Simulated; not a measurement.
**LuSe: elastic-constant calculation**

The run: elastic-constant calculation of LuSe (Fm-3m, 2 atoms in the cell). Method and program: DFT, PBEsol, PAW with the program's default frozen-core files, scalar-relativistic; elastic constants from stresses of strained cells, no spin polarisation.

The structure derives from an entry of the Crystallography Open Database. It belongs to a series of runs on one base structure; here: ions clamped, PAW files. Figures and captions count atoms from 1; the log counts them from 0 in places.

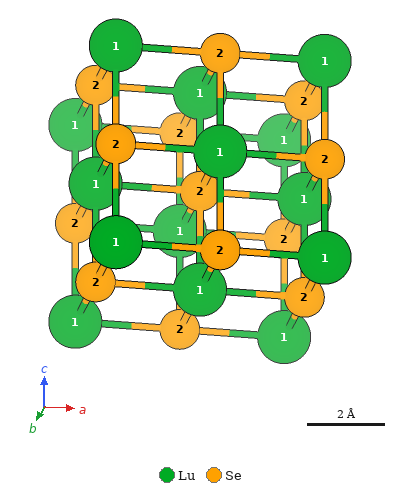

Fig. 1: The structure (ball-and-stick view of the cell 4 times as large as that of the calculation, set on its symmetry axes, seen at an oblique angle; atoms are numbered from 1 in the order of the input).

Summary:

| quantity | value |
| --- | --- |
| outcome | converged |
| space group (tolerance 0.01 Å) | Fm-3m (225) |
| electrons treated | 41 |
| free energy | −20038.9444 eV |
| Fermi energy | 16.276 eV |
| pressure | −0.03 GPa |
| largest force (length of the vector) | under 0.001 eV/Å |
| hardware | 1 thread of Arm Neoverse V1, 24 GiB of memory available, shared host |
| wall time | 1.9 min |
| peak memory | 0.68 GiB |

Input:
```yaml
crystal:
  lattice:
    - [0.0, 2.77672421551, 2.77672421551]
    - [2.77672421551, 0.0, 2.77672421551]
    - [2.77672421551, 2.77672421551, 0.0]
  atoms:
    - { symbol: Lu, position: [0.0, 0.0, 0.0] }
    - { symbol: Se, position: [0.5, 0.5, 0.5] }
kpoints:
  mp_grid: { grid: [14, 14, 14] }
scf:
  occupations: { method: fermi_dirac, width: 0.1 }
hamiltonian:
  xc: pbesol
  pseudopotentials: { kind: paw }
elastic:
  mode: clamped_ion
  stencil: two_point
  amplitude: 0.003
```

Command:
```bash
dft run input.yaml --threads 1 --pin off --max-ram 2560MiB --backend cpu --events-out ev --progress --plain --runs-dir out
```

What the program printed:
```
Engine: dft, aarch64-unknown-linux-gnu
Pseudopotentials: kind: paw
Pseudopotential: Lu, paw, valence charge 25, recommended cutoff 420 eV (normal), Lu.paw
Pseudopotential: Se, paw, valence charge 16, recommended cutoff 420 eV (normal), Se.paw
Functional definition: PBEsol
  exchange = pbesol_x
  correlation = pbesol_c
Crystal: 2 atoms, lattice volume = 42.818 Å³
Basis set: ecut = 420 eV, 869 PW (Γ)
Bands: 25, of which v1, the nominal top of the filled ones, is band 21 counted from 1 (20 counted from 0)
Symmetry: 48 space group operations
Space group: Fm-3m (ITA 225), of the structure as read, at distance tolerance 3.5e-5 Å
k-points: 104 of 2744
Non-local potential: Lu, projectors of the file, l = 0: 3, l = 1: 2, l = 2: 2, l = 3: 3
Non-local potential: Se, projectors of the file, l = 0: 2, l = 1: 2, l = 2: 3, l = 3: 1
PAW form: soft (Blöchl's): semilocal exchange-correlation on the pseudo side does not see the compensation charge
PAW frozen core: Lu, regenerated for the run's functional, and the local potential with it (the file was generated under x = pbe(κ = 0.804, μ = 0.2195149727645171), c = pbe(β = 0.06672455060314922))
PAW frozen core: Se, regenerated for the run's functional, and the local potential with it (the file was generated under x = pbe(κ = 0.804, μ = 0.2195149727645171), c = pbe(β = 0.06672455060314922))
PAW one-centre angular grid: Lu, 590 points (default); XC on 64 Gauss nodes
PAW one-centre angular grid: Se, 590 points (default); XC on 64 Gauss nodes
Initial density: superposition of atomic densities (neutral atoms: chi_scale 0, normalization atom), corrected by the library's trained network
Initial wavefunctions: pseudopotential atomic-orbital guess
Functional: x = pbesol(κ = 0.804, μ = 0.12345679012345678), c = pbesol(β = 0.046)
SCF iter   1: F=—  HF=-20038.948235 eV  |F-HF|=—  |Δ(HF+E_count)|=         —  Δρ=2.39e-3  dr2=3.23e-3  ethr=1.77e-3  ⟨swp⟩=6.2  Hψ=27503  notcnv=0  defer=1
automatic band count: the SCF goes on with 29 bands, as 25 were too few: the levels above may hold too much charge
preconditioner: auto → Kerker (q_TF=auto, 2.709 Å⁻¹)  [metal: Δε(μ)=0.042 eV  Ē_g=15.797 eV  σ=0.100 eV  W_gap=0.10  n_scr=14 (ndim 8)  ℏωp=30.6 eV  f_vac=0.000  D(μ)=0.95/eV (n_scr^D=8)]
SCF iter   2: F=—  HF=-20038.944620 eV  |F-HF|=—  |Δ(HF+E_count)|=   3.61e-3  Δρ=1.41e-3  dr2=1.07e-3  ethr=7.89e-6  ⟨swp⟩=3.2  Hψ=7454  notcnv=0  defer=5
SCF iter   3: F=—  HF=-20038.944507 eV  |F-HF|=—  |Δ(HF+E_count)|=   1.13e-4  Δρ=6.21e-4  dr2=1.82e-4  ethr=2.62e-6  ⟨swp⟩=2.0  Hψ=3982  notcnv=0  defer=5
SCF iter   4: F=—  HF=-20038.944467 eV  |F-HF|=—  |Δ(HF+E_count)|=   4.03e-5  Δρ=3.25e-4  dr2=4.70e-5  ethr=4.45e-7  ⟨swp⟩=3.2  Hψ=5866  notcnv=0  defer=5
SCF iter   5: F=—  HF=-20038.944437 eV  |F-HF|=—  |Δ(HF+E_count)|=   3.05e-5  Δρ=1.31e-4  dr2=2.46e-6  ethr=1.15e-7  ⟨swp⟩=3.0  Hψ=5613  notcnv=0  defer=5
SCF iter   6: F=—  HF=-20038.944440 eV  |F-HF|=—  |Δ(HF+E_count)|=   2.86e-6  Δρ=2.79e-5  dr2=1.46e-7  ethr=6.01e-9  ⟨swp⟩=2.1  Hψ=5052  notcnv=0  defer=5
SCF iter   7: F=—  HF=-20038.944439 eV  |F-HF|=—  |Δ(HF+E_count)|=   1.43e-7  Δρ=5.79e-6  dr2=1.05e-8  ethr=3.55e-10  ⟨swp⟩=3.1  Hψ=6779  notcnv=0  defer=5
SCF iter   8: F=—  HF=-20038.944439 eV  |F-HF|=—  |Δ(HF+E_count)|=   4.94e-9  Δρ=2.31e-6  dr2=2.27e-9  ethr=2.56e-11  ⟨swp⟩=2.5  Hψ=5263  notcnv=0  defer=5
SCF iter   9: F=—  HF=-20038.944439 eV  |F-HF|=—  |Δ(HF+E_count)|=  3.02e-10  Δρ=8.48e-7  dr2=2.29e-10  ethr=5.55e-12  ⟨swp⟩=3.4  Hψ=6676  notcnv=0  defer=5
SCF iter  10: F=—  HF=-20038.944439 eV  |F-HF|=—  |Δ(HF+E_count)|=  2.55e-11  Δρ=1.76e-7  dr2=1.23e-11  ethr=5.58e-13 (applied; sched 1.00e-12)  ⟨swp⟩=2.4  Hψ=5112  notcnv=0  defer=24
SCF iter  11: F=—  HF=-20038.944439 eV  |F-HF|=—  |Δ(HF+E_count)|=  3.64e-12  Δρ=5.00e-8  dr2=1.57e-12  ethr=2.99e-14 (applied; sched 1.00e-12)  ⟨swp⟩=3.0  Hψ=5682  notcnv=0  defer=150
SCF iter  12: F=—  HF=-20038.944439 eV  |F-HF|=—  |Δ(HF+E_count)|=  7.28e-12  Δρ=1.05e-8  dr2=5.74e-14  ethr=1.00e-12  ⟨swp⟩=9.9  Hψ=19468  notcnv=0
SCF iter  13: F=-20038.944439 eV  HF=-20038.944439 eV  |F-HF|=0.00e0  |Δ(HF+E_count)|=  3.64e-12  Δρ=2.65e-9  dr2=1.81e-15  ethr=1.00e-12  ⟨swp⟩=5.8  Hψ=12524  notcnv=0
SCF 1 converged in 13 iterations: F = -20038.944439 eV  dr2 = 1.81e-15
  greatest PAW one-centre occupation: 1.000 electrons in one spin orbital (limit 2), on the Se atom at site 1 (counted from 0), in its partial waves of l = 2
Crystal: 2 atoms, lattice volume = 42.690 Å³
Bands: 29, of which v1, the nominal top of the filled ones, is band 21 counted from 1 (20 counted from 0)
Symmetry: 16 space group operations
k-points: 244 of 2744
Initial density: handed on by an earlier stage of this run
Initial wavefunctions: those handed on with the density
iter 1 solved again at ethr=2.27e-7 eV; its pass at ethr=3.10e-3 eV (dr2=9.31e-5 eV) is discarded
SCF iter   1: F=—  HF=-20038.944219 eV  |F-HF|=—  |Δ(HF+E_count)|=         —  Δρ=3.90e-4  dr2=1.01e-4  ethr=2.27e-7  ⟨swp⟩=3.2  Hψ=39812  notcnv=0  defer=326
preconditioner: auto → Kerker (q_TF=auto, 2.710 Å⁻¹)  [metal: Δε(μ)=0.029 eV  Ē_g=15.819 eV  σ=0.100 eV  W_gap=0.07  n_scr=14 (ndim 8)  ℏωp=30.6 eV  f_vac=0.000  D(μ)=0.95/eV (n_scr^D=8)]
SCF iter   2: F=—  HF=-20038.944194 eV  |F-HF|=—  |Δ(HF+E_count)|=   2.56e-5  Δρ=2.52e-4  dr2=4.50e-5  ethr=2.27e-7  ⟨swp⟩=1.0  Hψ=6737  notcnv=0  defer=326
SCF iter   3: F=—  HF=-20038.944175 eV  |F-HF|=—  |Δ(HF+E_count)|=   1.86e-5  Δρ=4.61e-5  dr2=8.07e-7  ethr=1.10e-7  ⟨swp⟩=2.1  Hψ=10619  notcnv=0  defer=326
SCF iter   4: F=—  HF=-20038.944176 eV  |F-HF|=—  |Δ(HF+E_count)|=   1.26e-6  Δρ=5.03e-5  dr2=8.07e-7  ethr=1.97e-9  ⟨swp⟩=3.0  Hψ=16095  notcnv=0  defer=326
SCF iter   5: F=—  HF=-20038.944176 eV  |F-HF|=—  |Δ(HF+E_count)|=   5.57e-7  Δρ=1.50e-5  dr2=1.04e-7  ethr=1.97e-9  ⟨swp⟩=3.0  Hψ=13177  notcnv=0  defer=326
SCF iter   6: F=—  HF=-20038.944176 eV  |F-HF|=—  |Δ(HF+E_count)|=   5.35e-8  Δρ=5.32e-6  dr2=1.28e-8  ethr=2.54e-10  ⟨swp⟩=2.5  Hψ=12952  notcnv=0  defer=326
SCF iter   7: F=—  HF=-20038.944176 eV  |F-HF|=—  |Δ(HF+E_count)|=  6.98e-10  Δρ=1.76e-6  dr2=1.36e-9  ethr=3.12e-11  ⟨swp⟩=2.5  Hψ=11639  notcnv=0  defer=326
SCF iter   8: F=—  HF=-20038.944176 eV  |F-HF|=—  |Δ(HF+E_count)|=    0.00e0  Δρ=4.32e-7  dr2=1.02e-10  ethr=3.33e-12  ⟨swp⟩=2.8  Hψ=13216  notcnv=0  defer=326
SCF iter   9: F=—  HF=-20038.944176 eV  |F-HF|=—  |Δ(HF+E_count)|=  7.28e-12  Δρ=1.64e-7  dr2=8.28e-12  ethr=2.48e-13 (applied; sched 1.00e-12)  ⟨swp⟩=2.9  Hψ=13119  notcnv=0  defer=363
SCF iter  10: F=—  HF=-20038.944176 eV  |F-HF|=—  |Δ(HF+E_count)|=    0.00e0  Δρ=5.70e-8  dr2=1.10e-12  ethr=2.02e-14 (applied; sched 1.00e-12)  ⟨swp⟩=3.2  Hψ=15288  notcnv=0  defer=363
SCF iter  11: F=—  HF=-20038.944176 eV  |F-HF|=—  |Δ(HF+E_count)|=  3.64e-12  Δρ=2.46e-8  dr2=2.01e-13  ethr=2.68e-15 (applied; sched 1.00e-12)  ⟨swp⟩=3.0  Hψ=12625  notcnv=0  defer=363
SCF iter  12: F=-20038.944176 eV  HF=-20038.944176 eV  |F-HF|=3.64e-12  |Δ(HF+E_count)|=    0.00e0  Δρ=3.69e-9  dr2=4.67e-15  ethr=1.00e-12  ⟨swp⟩=6.0  Hψ=31975  notcnv=0
SCF 2 converged in 12 iterations: F = -20038.944176 eV  dr2 = 4.67e-15
Crystal: 2 atoms, lattice volume = 42.947 Å³
iter 1 solved again at ethr=1.43e-9 eV; its pass at ethr=3.10e-3 eV (dr2=5.86e-7 eV) is discarded
SCF iter   1: F=—  HF=-20038.944115 eV  |F-HF|=—  |Δ(HF+E_count)|=         —  Δρ=2.54e-4  dr2=5.87e-7  ethr=1.43e-9  ⟨swp⟩=3.1  Hψ=36399  notcnv=0  defer=316
preconditioner: auto → Kerker (q_TF=auto, 2.707 Å⁻¹)  [metal: Δε(μ)=0.029 eV  Ē_g=15.790 eV  σ=0.100 eV  W_gap=0.07  n_scr=14 (ndim 8)  ℏωp=30.5 eV  f_vac=0.000  D(μ)=0.96/eV (n_scr^D=8)]
SCF iter   2: F=—  HF=-20038.944128 eV  |F-HF|=—  |Δ(HF+E_count)|=   1.32e-5  Δρ=1.29e-4  dr2=1.55e-7  ethr=1.43e-9  ⟨swp⟩=1.0  Hψ=6727  notcnv=0  defer=316
SCF iter   3: F=—  HF=-20038.944133 eV  |F-HF|=—  |Δ(HF+E_count)|=   4.42e-6  Δρ=2.48e-6  dr2=2.11e-9  ethr=3.78e-10  ⟨swp⟩=2.0  Hψ=9119  notcnv=0  defer=316
SCF iter   4: F=—  HF=-20038.944133 eV  |F-HF|=—  |Δ(HF+E_count)|=   4.51e-9  Δρ=1.16e-6  dr2=5.80e-10  ethr=5.14e-12  ⟨swp⟩=3.0  Hψ=15472  notcnv=0  defer=316
SCF iter   5: F=—  HF=-20038.944133 eV  |F-HF|=—  |Δ(HF+E_count)|=  4.73e-11  Δρ=3.82e-7  dr2=9.40e-11  ethr=1.41e-12  ⟨swp⟩=2.3  Hψ=11047  notcnv=0  defer=316
SCF iter   6: F=—  HF=-20038.944133 eV  |F-HF|=—  |Δ(HF+E_count)|=  2.91e-11  Δρ=1.05e-7  dr2=3.96e-12  ethr=2.29e-13 (applied; sched 1.00e-12)  ⟨swp⟩=2.0  Hψ=10467  notcnv=0  defer=356
SCF iter   7: F=—  HF=-20038.944133 eV  |F-HF|=—  |Δ(HF+E_count)|=  7.28e-12  Δρ=3.30e-8  dr2=6.25e-13  ethr=9.66e-15 (applied; sched 1.00e-12)  ⟨swp⟩=3.3  Hψ=15092  notcnv=0  defer=359
SCF iter   8: F=—  HF=-20038.944133 eV  |F-HF|=—  |Δ(HF+E_count)|=    0.00e0  Δρ=9.35e-9  dr2=4.22e-14  ethr=1.00e-12  ⟨swp⟩=7.2  Hψ=35581  notcnv=0
SCF iter   9: F=-20038.944133 eV  HF=-20038.944133 eV  |F-HF|=3.64e-12  |Δ(HF+E_count)|=  3.64e-12  Δρ=6.19e-9  dr2=1.34e-14  ethr=1.00e-12  ⟨swp⟩=6.5  Hψ=29312  notcnv=0
SCF 3 converged in 9 iterations: F = -20038.944133 eV  dr2 = 1.34e-14
Symmetry: 8 space group operations
k-points: 428 of 2744
iter 1 solved again at ethr=4.42e-8 eV; its pass at ethr=3.10e-3 eV (dr2=1.81e-5 eV) is discarded
SCF iter   1: F=—  HF=-20038.944434 eV  |F-HF|=—  |Δ(HF+E_count)|=         —  Δρ=1.50e-4  dr2=1.25e-5  ethr=4.42e-8  ⟨swp⟩=3.7  Hψ=72056  notcnv=0  defer=506
preconditioner: auto → Kerker (q_TF=auto, 2.709 Å⁻¹)  [metal: Δε(μ)=0.028 eV  Ē_g=15.803 eV  σ=0.100 eV  W_gap=0.07  n_scr=14 (ndim 8)  ℏωp=30.6 eV  f_vac=0.000  D(μ)=0.95/eV (n_scr^D=8)]
SCF iter   2: F=—  HF=-20038.944430 eV  |F-HF|=—  |Δ(HF+E_count)|=   3.45e-6  Δρ=9.55e-5  dr2=5.92e-6  ethr=3.04e-8  ⟨swp⟩=1.1  Hψ=12111  notcnv=0  defer=506
SCF iter   3: F=—  HF=-20038.944430 eV  |F-HF|=—  |Δ(HF+E_count)|=   7.18e-7  Δρ=1.82e-5  dr2=1.24e-7  ethr=1.44e-8  ⟨swp⟩=2.0  Hψ=18853  notcnv=0  defer=506
SCF iter   4: F=—  HF=-20038.944429 eV  |F-HF|=—  |Δ(HF+E_count)|=   7.29e-7  Δρ=6.01e-6  dr2=2.08e-8  ethr=3.03e-10  ⟨swp⟩=2.6  Hψ=20772  notcnv=0  defer=506
SCF iter   5: F=—  HF=-20038.944429 eV  |F-HF|=—  |Δ(HF+E_count)|=   3.97e-9  Δρ=3.89e-6  dr2=4.17e-9  ethr=5.07e-11  ⟨swp⟩=3.1  Hψ=23370  notcnv=0  defer=506
SCF iter   6: F=—  HF=-20038.944429 eV  |F-HF|=—  |Δ(HF+E_count)|=   7.97e-9  Δρ=1.55e-6  dr2=3.65e-10  ethr=1.02e-11  ⟨swp⟩=3.0  Hψ=26166  notcnv=0  defer=506
SCF iter   7: F=—  HF=-20038.944429 eV  |F-HF|=—  |Δ(HF+E_count)|=  2.91e-10  Δρ=2.92e-7  dr2=2.27e-11  ethr=8.89e-13 (applied; sched 1.00e-12)  ⟨swp⟩=2.4  Hψ=21781  notcnv=0  defer=541
SCF iter   8: F=—  HF=-20038.944429 eV  |F-HF|=—  |Δ(HF+E_count)|=  3.64e-12  Δρ=1.00e-7  dr2=1.93e-12  ethr=5.54e-14 (applied; sched 1.00e-12)  ⟨swp⟩=2.0  Hψ=20371  notcnv=0  defer=639
SCF iter   9: F=—  HF=-20038.944429 eV  |F-HF|=—  |Δ(HF+E_count)|=    0.00e0  Δρ=2.51e-8  dr2=1.60e-13  ethr=4.71e-15 (applied; sched 1.00e-12)  ⟨swp⟩=2.9  Hψ=22152  notcnv=0  defer=639
SCF iter  10: F=-20038.944429 eV  HF=-20038.944429 eV  |F-HF|=0.00e0  |Δ(HF+E_count)|=  3.64e-12  Δρ=5.20e-9  dr2=6.24e-15  ethr=1.00e-12  ⟨swp⟩=7.1  Hψ=59239  notcnv=0
SCF 4 converged in 10 iterations: F = -20038.944429 eV  dr2 = 6.24e-15
iter 1 solved again at ethr=3.89e-10 eV; its pass at ethr=3.10e-3 eV (dr2=1.59e-7 eV) is discarded
SCF iter   1: F=—  HF=-20038.944423 eV  |F-HF|=—  |Δ(HF+E_count)|=         —  Δρ=1.34e-4  dr2=1.59e-7  ethr=3.89e-10  ⟨swp⟩=3.6  Hψ=68382  notcnv=0  defer=468
preconditioner: auto → Kerker (q_TF=auto, 2.709 Å⁻¹)  [metal: Δε(μ)=0.002 eV  Ē_g=15.803 eV  σ=0.100 eV  W_gap=0.01  n_scr=14 (ndim 8)  ℏωp=30.6 eV  f_vac=0.000  D(μ)=0.95/eV (n_scr^D=8)]
SCF iter   2: F=—  HF=-20038.944427 eV  |F-HF|=—  |Δ(HF+E_count)|=   4.70e-6  Δρ=6.80e-5  dr2=4.12e-8  ethr=3.87e-10  ⟨swp⟩=1.0  Hψ=11776  notcnv=0  defer=468
SCF iter   3: F=—  HF=-20038.944429 eV  |F-HF|=—  |Δ(HF+E_count)|=   1.63e-6  Δρ=3.89e-7  dr2=7.24e-11  ethr=1.00e-10  ⟨swp⟩=1.3  Hψ=12110  notcnv=0  defer=468
SCF iter   4: F=—  HF=-20038.944429 eV  |F-HF|=—  |Δ(HF+E_count)|=  7.28e-12  Δρ=3.17e-7  dr2=4.19e-11  ethr=1.77e-13 (applied; sched 1.00e-12)  ⟨swp⟩=3.1  Hψ=29242  notcnv=0  defer=638
SCF iter   5: F=—  HF=-20038.944429 eV  |F-HF|=—  |Δ(HF+E_count)|=    0.00e0  Δρ=1.54e-7  dr2=1.29e-11  ethr=1.02e-13 (applied; sched 1.00e-12)  ⟨swp⟩=2.0  Hψ=15096  notcnv=0  defer=639
SCF iter   6: F=—  HF=-20038.944429 eV  |F-HF|=—  |Δ(HF+E_count)|=  3.64e-12  Δρ=3.25e-8  dr2=6.40e-13  ethr=3.16e-14 (applied; sched 1.00e-12)  ⟨swp⟩=2.2  Hψ=17774  notcnv=0  defer=639
SCF iter   7: F=-20038.944429 eV  HF=-20038.944429 eV  |F-HF|=3.64e-12  |Δ(HF+E_count)|=    0.00e0  Δρ=6.83e-9  dr2=1.97e-14  ethr=1.00e-12  ⟨swp⟩=6.4  Hψ=58543  notcnv=0
SCF 5 converged in 7 iterations: F = -20038.944429 eV  dr2 = 1.97e-14
SCF converged after 13 iterations
Free energy (F): -20038.944439 eV
Harris-Foulkes:  -20038.944439 eV  (|F-HF|=0.00e0)
Internal energy: -20038.913647 eV  (E = F + TS)
E sigma→0 (E₀):  -20038.929043 eV
Entropy (-TS):   -0.030793 eV (-15.396 meV/atom)
Fermi energy:    16.276164 eV
--- Per-component energies (eV) ---
  E_band       = -256.479907
  E_kinetic    = 543.394999
  E_local      = -8523.939535  (includes V_loc(G=0)·N_el)
  E_nonlocal   = -11.566351
  E_hartree    = 3763.743275
  E_xc         = -322.884518
  E_vxc        = -359.747932  (∫ρ·V_xc dr)
  E_paw        = -9122.882846  (= ΣΔE_a)
  E_vpaw       = 567.892932  (= ΣTr[D̂ρ^β])
  E_aug_tail   = -0.000568  (compensation charges beyond the density's cutoff)
  E_ewald      = -6366.978721
  E_core_change = 2.200618  (= ΣΔE_core)
  E_smearing   = -0.030793  (= −TS)
  E_closure    = 0.000000  (closes the sum)
  Σ components = -20038.944439   (vs F -20038.944439, Δ=0.00e0)
--- Forces (eV/Å), atoms counted from 1 ---
  atom   1  Lu    -0.00000000     0.00000000     0.00000000
  atom   2  Se    -0.00000000     0.00000000     0.00000000
  max |Σ_I F_I| component: 2.89e-30 eV/Å
--- Stress (GPa, compression-positive) ---
       -0.030683       0.000000       0.000000
        0.000000      -0.030683       0.000000
       -0.000000      -0.000000      -0.030683
  P = ⅓ Tr σ = -0.0307 GPa (-0.307 kbar)
--- Band table (eV; the first three rows and the last of 104) ---
  k-point 0: bands = ["-40.9732", "-33.0876", "-33.0876", "-33.0738", "-33.0738", "-33.0738", "-11.6601", "-11.6601", "-11.6601", "0.3579", "10.0813", "10.0813", "10.0813", "10.2238", "10.2672", "10.2672", "10.2672", "13.3733", "13.3733", "13.3733", "16.0366", "16.0366", "16.0366", "16.6116", "16.9692", "16.9692", "22.7943", "29.7169", "29.7169"]
  k-point 1: bands = ["-40.9729", "-33.0877", "-33.0877", "-33.0738", "-33.0738", "-33.0738", "-11.6707", "-11.6608", "-11.6608", "0.4139", "10.0702", "10.0848", "10.0848", "10.2250", "10.2649", "10.2649", "10.2673", "12.9023", "13.1686", "13.1686", "16.1113", "16.1563", "16.1563", "17.0670", "17.2475", "17.2475", "23.0393", "28.3608", "29.0028"]
  k-point 2: bands = ["-40.9721", "-33.0877", "-33.0877", "-33.0738", "-33.0737", "-33.0737", "-11.7001", "-11.6628", "-11.6628", "0.5750", "10.0294", "10.0957", "10.0957", "10.2284", "10.2588", "10.2588", "10.2675", "11.9839", "12.7121", "12.7121", "16.1773", "16.4536", "16.4536", "17.9783", "17.9783", "18.1209", "23.6914", "26.8010", "27.8379"]
  k-point 103: bands = ["-40.9662", "-33.0876", "-33.0871", "-33.0737", "-33.0735", "-33.0732", "-11.7823", "-11.7612", "-11.7313", "1.4916", "10.0150", "10.1357", "10.1548", "10.2340", "10.2362", "10.2481", "10.2660", "10.5760", "10.8334", "10.9101", "16.6339", "17.9366", "17.9997", "19.8762", "20.1288", "22.6525", "24.4719", "24.7965", "25.1164"]
--- Elastic constants: 2 strain directions × 2 members + reference (group order 48) ---
  dense FFT box of the reference and of every strained cell: 27×27×27
  strains applied: 11, 23; error gains: componentwise 1.00 (the most a stress slope's error grows in a printed constant), spectral 1.73 (1 for all six strains in a standard setting)
  C = ∂σ_k/∂η_j (tension-positive GPa; Voigt order 11 22 33 23 13 12):
       237.738     20.312     20.312     -0.000      0.000     -0.000
        20.312    237.738     20.312      0.000     -0.000     -0.000
        20.312     20.312    237.738      0.000      0.000     -0.000
         0.000     -0.000     -0.000      9.107      0.000     -0.000
         0.000     -0.000      0.000     -0.000      9.107      0.000
         0.000     -0.000      0.000      0.000     -0.000      9.107
  reference stress σ⁰ (GPa):      0.031      0.031      0.031     -0.000      0.000     -0.000
  C* (energy form; C + prestress term) asymmetry max|C*_kj − C*_jk| = 1.421e-14 GPa — a small one proves nothing (zero by symmetry where the batch's group is 432, −43m or m−3m); a large one is finite-difference/SCF noise where every solve meets its electron count
  moduli (Voigt/Reuss/Hill, GPa): K = 92.79/92.79/92.79   G = 48.95/14.38/31.66   E = 85.29   ν = 0.347
  mechanically stable: yes (min eigenvalue of sym C = 9.11 GPa)
  strain η (Voigt 11):  stress-route row diagonal C_11 = 237.74 GPa, energy-path curvature d²(F+E_count+ΔE)/dδ²/Ω₀ = 237.53 GPa
         δ    σ_11 (GPa)             F (eV)   n_scf  n_hpsi   n_pw
    -3.000e-3      -0.6961      -20038.9441758      12  203110    870
     3.000e-3       0.7303      -20038.9441327       9  175072    877
  strain η (Voigt 23):  stress-route row diagonal C_44 = 9.11 GPa, energy-path curvature d²(F+E_count+ΔE)/dδ²/Ω₀ = 8.99 GPa
         δ    σ_23 (GPa)             F (eV)   n_scf  n_hpsi   n_pw
    -3.000e-3      -0.0273      -20038.9444289      10  307141    872
     3.000e-3       0.0273      -20038.9444289       7  223199    872
```

File elastic.tsv:
```
# convention: tension-positive GPa; Voigt order 11 22 33 23 13 12; engineering shear strains; stresses and constants hold the Pulay correction, whose part of sigma0, of c and of each member's stress the lines and columns named pulay_correction_..._gpa give (of
# sigma0_gpa = 3.0682508300e-2 3.0682508300e-2 3.0682508300e-2 -4.6322223661e-17 9.2644447322e-17 -3.2425556563e-16
# pulay_correction_sigma0_gpa = -4.3218220788e-2 -4.3218220788e-2 -4.3218220788e-2 1.7670525994e-21 7.0682103975e-22 -1.4136420795e-21
# c_energy_asymmetry_gpa = 1.4210854715e-14
# group_order = 48
# error_gain_componentwise = 1.0000000000e0	error_gain_spectral = 1.7320508076e0
# k_voigt_gpa = 9.2787481066e1	k_reuss_gpa = 9.2787481066e1	k_hill_gpa = 9.2787481066e1
# g_voigt_gpa = 4.8949492664e1	g_reuss_gpa = 1.4376108853e1	g_hill_gpa = 3.1662800759e1
# youngs_gpa = 8.5287260468e1	poisson = 3.4680537452e-1
# min_eigenvalue_gpa = 9.1074092315e0	stable = true
# k	c_k1_gpa	c_k2_gpa	c_k3_gpa	c_k4_gpa	c_k5_gpa	c_k6_gpa	c_energy_k1_gpa	c_energy_k2_gpa	c_energy_k3_gpa	c_energy_k4_gpa	c_energy_k5_gpa	c_energy_k6_gpa	pulay_correction_c_k1_gpa	pulay_correction_c_k2_gpa	pulay_correction_c_k3_gpa	pulay_correction_c_k4_gpa	pu
```
